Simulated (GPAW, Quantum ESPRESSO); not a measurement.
# The K absorption edge of C by two programs

Diamond (C) (space group Fd3̄m, No. 227); a = 3.567 Å. The C K edge was computed twice with PBE with a full core hole: with PAW and sums over empty bands in GPAW, and with a continued fraction in Quantum ESPRESSO's XSpectra. Each curve is scaled to a mean of 1 over the first 20 eV and counts energy from its own lowest empty level.

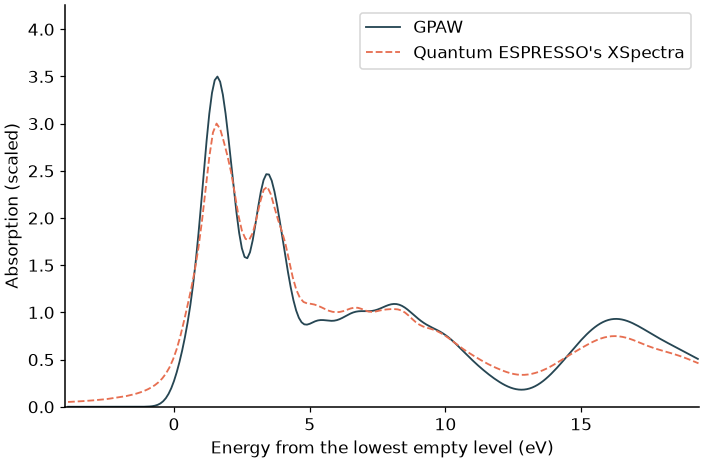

The main maxima stand at 1.6 eV and 3.4 eV in GPAW and at 1.6 eV and 3.4 eV in Quantum ESPRESSO's XSpectra. Over the window the curves differ by 4 % of the greatest height (root mean square). The broadenings aren't the same: a Gaussian of 0.9 eV full width that widens to 3.5 eV at 25 eV in GPAW, a Lorentzian of 0.4 eV half width that widens to 1.75 eV at 25 eV in Quantum ESPRESSO's XSpectra. With holes 6.2 Å apart the shape may not be converged with the size of the cell.

Wall times of the underlying runs (PBE, C), all on 8 MPI ranks of Arm Neoverse V2, shared host:

| program | run | atoms | k-mesh | cutoff | spectrum's k-mesh | empty bands | core hole | wall time |
| --- | --- | --- | --- | --- | --- | --- | --- | --- |
| Quantum ESPRESSO's pw.x | SCF | 2 | 13×13×13 | 43 Ry | – | – | – | 1.2 s |
| Quantum ESPRESSO's pw.x | SCF | 32 | 4×4×4 | 43 Ry | – | – | FCH | 20 s |
| Quantum ESPRESSO's xspectra.x | absorption spectrum | 32 | 5×5×5 | 43 Ry | – | – | FCH | 68 s |
| GPAW | core-level spectrum | 32 | 4×4×4 | 500 eV | 5×5×5 | 111 | FCH | – |

Each time is that of one step. Some steps read the files of earlier runs, which need not all be listed here.

[This study's Quantum ESPRESSO runs used version 7.5.]
